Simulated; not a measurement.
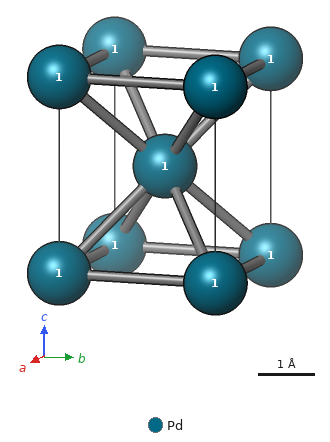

*The structure (ball-and-stick view of the cell 2 times as large as that of the calculation, set on its symmetry axes, seen slightly off an axis; atoms are numbered from 1 in the order of the input).*

## Pd: single-point calculation

Pd (I4/mmm, 1 atom in the cell), computed with DFT, LDA, plane waves, PAW, no spin polarisation.

The structure derives from an entry of the Crystallography Open Database. Some settings of this run were made unusual or wrong on purpose. Figures and captions count atoms from 1; the log counts them from 0 in places.

**The input**
```yaml
crystal:
  lattice:
    - [0.0, 2.100492, 1.789308]
    - [2.100492, 0.0, 1.789308]
    - [2.100492, 2.100492, 0.0]
  atoms:
    - { symbol: Pd, position: [0.0, 0.0, 0.0] }
basis:
  ecutwfc: 420
kpoints:
  mp_grid: { grid: [20, 20, 20] }
hamiltonian:
  xc: lda
scf:
  occupations: { method: fixed }
  max_iter: 50
output:
  forces: true
  eigenvalues: true
  stress: true
```

Hardware: 1 thread of an x86-64 CPU, shared host.

Command:
```bash
dft run input.yaml --threads 1 --pin off --max-ram 1228MiB --backend cpu --events-out ev --progress --plain --runs-dir out
```

**Output**
```
Engine: dft, x86_64-unknown-linux-gnu
Pseudopotentials: kind: paw
Pseudopotential: Pd, paw, valence charge 18, recommended cutoff 420 eV (normal), Pd.paw
Functional definition: SPW92
  exchange = slater_x
  correlation = pw_c
Crystal: 1 atoms, lattice volume = 15.789 Å³
Basis set: ecut = 420 eV, 305 PW (Γ)
Bands: 13, of which v1, the nominal top of the filled ones, is band 9 counted from 1 (8 counted from 0)
Symmetry: 16 space group operations
Space group: I4/mmm (ITA 139), of the structure as read, at distance tolerance 2.5e-5 Å
k-points: 641 of 8000
Non-local potential: Pd, projectors of the file, l = 0: 2, l = 1: 2, l = 2: 2, l = 3: 1
PAW form: soft (Blöchl's): semilocal exchange-correlation on the pseudo side does not see the compensation charge
PAW frozen core: Pd, regenerated for the run's functional, and the local potential with it (the file was generated under x = pbe(κ = 0.804, μ = 0.2195149727645171), c = pbe(β = 0.06672455060314922))
PAW one-centre angular grid: Pd, 590 points (default); XC on 64 Gauss nodes
Initial density: superposition of atomic densities (neutral atoms: chi_scale 0, normalization atom), corrected by the library's trained network
Initial wavefunctions: pseudopotential atomic-orbital guess
Functional: x = slater, c = lda
SCF iter   1: F=—  HF=-6844.196128 eV  |F-HF|=—  |Δ(HF+E_count)|=         —  Δρ=3.55e-2  dr2=3.88e-2  ethr=1.77e-3  ⟨swp⟩=4.9  Hψ=43402  notcnv=0  defer=1121
preconditioner: auto → none  [insulator: Δε(μ)=0.009 eV  Ē_g=14.009 eV  n_scr=8 (ndim 8)  ℏωp=29.6 eV  f_vac=0.000  ε∞_Penn≈5.4]
SCF iter   2: F=—  HF=-6844.183876 eV  |F-HF|=—  |Δ(HF+E_count)|=   1.23e-2  Δρ=1.54e-2  dr2=7.37e-3  ethr=2.15e-4  ⟨swp⟩=2.0  Hψ=14748  notcnv=0  defer=1271
SCF iter   3: F=—  HF=-6844.182049 eV  |F-HF|=—  |Δ(HF+E_count)|=   1.83e-3  Δρ=6.21e-3  dr2=3.15e-3  ethr=4.10e-5  ⟨swp⟩=2.3  Hψ=13517  notcnv=0  defer=1273
SCF iter   4: F=—  HF=-6844.181105 eV  |F-HF|=—  |Δ(HF+E_count)|=   9.45e-4  Δρ=6.40e-4  dr2=1.26e-5  ethr=1.75e-5  ⟨swp⟩=2.2  Hψ=12426  notcnv=0  defer=1275
SCF iter   5: F=—  HF=-6844.181099 eV  |F-HF|=—  |Δ(HF+E_count)|=   5.91e-6  Δρ=4.21e-5  dr2=1.34e-7  ethr=6.97e-8  ⟨swp⟩=2.7  Hψ=13622  notcnv=0
SCF iter   6: F=-6844.181099 eV  HF=-6844.181099 eV  |F-HF|=1.37e-9  |Δ(HF+E_count)|=   4.10e-8  Δρ=1.01e-5  dr2=5.77e-9  ethr=5.56e-10  ⟨swp⟩=5.9  Hψ=34745  notcnv=0
SCF 1 converged in 6 iterations: F = -6844.181099 eV  dr2 = 5.77e-9
  greatest PAW one-centre occupation: 0.998 electrons in one spin orbital (limit 2), on the Pd atom at site 0 (counted from 0), in its partial waves of l = 0
```

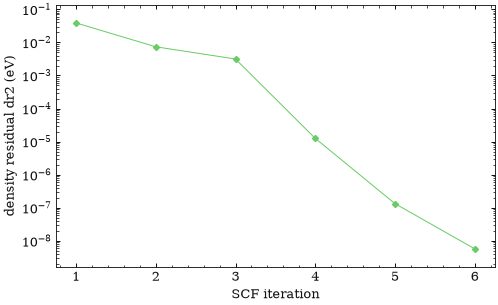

*Convergence of the self-consistent field: density residual dr2 against the SCF iteration.*

The residual falls at every step.

```
SCF converged after 6 iterations
Free energy (F): -6844.181099 eV
Harris-Foulkes:  -6844.181099 eV  (|F-HF|=1.37e-9)
Internal energy: -6844.181099 eV  (E = F + TS)
E sigma→0 (E₀):  -6844.181099 eV
Fermi energy:    18.347375 eV
--- Per-component energies (eV) ---
  E_band       = -168.109282
  E_kinetic    = 512.207974
  E_local      = -1849.232374  (includes V_loc(G=0)·N_el)
  E_nonlocal   = 223.488428
  E_hartree    = 743.779432
  E_xc         = -166.788516
  E_vxc        = -210.167266  (∫ρ·V_xc dr)
  E_paw        = -3622.903311  (= ΣΔE_a)
  E_vpaw       = -331.968653  (= ΣTr[D̂ρ^β])
  E_aug_tail   = 0.000216  (compensation charges beyond the density's cutoff)
  E_ewald      = -2685.413682
  E_core_change = 0.680734  (= ΣΔE_core)
  E_smearing   = -0.000000  (= −TS)
  E_closure    = -0.000000  (closes the sum)
  Σ components = -6844.181099   (vs F -6844.181099, Δ=0.00e0)
--- Forces (eV/Å), atoms counted from 1 ---
  atom   1  Pd     0.00000000     0.00000000     0.00000000
  max |Σ_I F_I| component: 9.86e-32 eV/Å
--- Stress (GPa, compression-positive) ---
      -14.193470       0.000000       0.000000
        0.000000     -14.193470       0.000000
        0.000000       0.000000     -10.415915
  P = ⅓ Tr σ = -12.9343 GPa (-129.343 kbar)
--- Band table (eV; the first three rows and the last of 641) ---
  k-point 0: bands = ["-65.9840", "-31.6397", "-31.5578", "-31.5578", "10.9531", "14.9282", "14.9282", "15.9345", "16.0798", "17.0474", "35.1056", "37.8454", "37.8454"]
  k-point 1: bands = ["-65.9830", "-31.6438", "-31.5623", "-31.5599", "11.0404", "14.9298", "14.9549", "15.9365", "16.0717", "17.0260", "35.1711", "37.6379", "37.9409"]
  k-point 2: bands = ["-65.9800", "-31.6577", "-31.5730", "-31.5661", "11.2955", "14.9312", "15.0154", "15.9624", "16.0563", "16.9705", "35.2875", "36.9208", "38.2174"]
  k-point 640: bands = ["-65.9131", "-31.9475", "-31.7459", "-31.7459", "12.8439", "13.1133", "17.7846", "18.0636", "18.0636", "23.2138", "28.5278", "28.5278", "30.5738"]
```

**What the run reported**

| quantity | value |
| --- | --- |
| outcome | converged |
| space group (tolerance 0.01 Å) | I4/mmm (139) |
| electrons treated | 18 |
| free energy | −6844.1811 eV |
| Fermi energy | 18.347 eV |
| gap on the k-point mesh | none (metallic) |
| pressure | −12.93 GPa |
| largest force (length of the vector) | under 0.001 eV/Å |
| wall time | 4.3 s |
| peak memory | 0.47 GiB |

**Diagnosis**

A setting was made wrong on purpose: fixed occupations whatever the gap (`scf.occupations`). Fixed occupations are valid only where a gap stays open. The run converged all the same; its numbers are those of the faulty input and shouldn't be used. The program warns: filled and empty bands overlap.
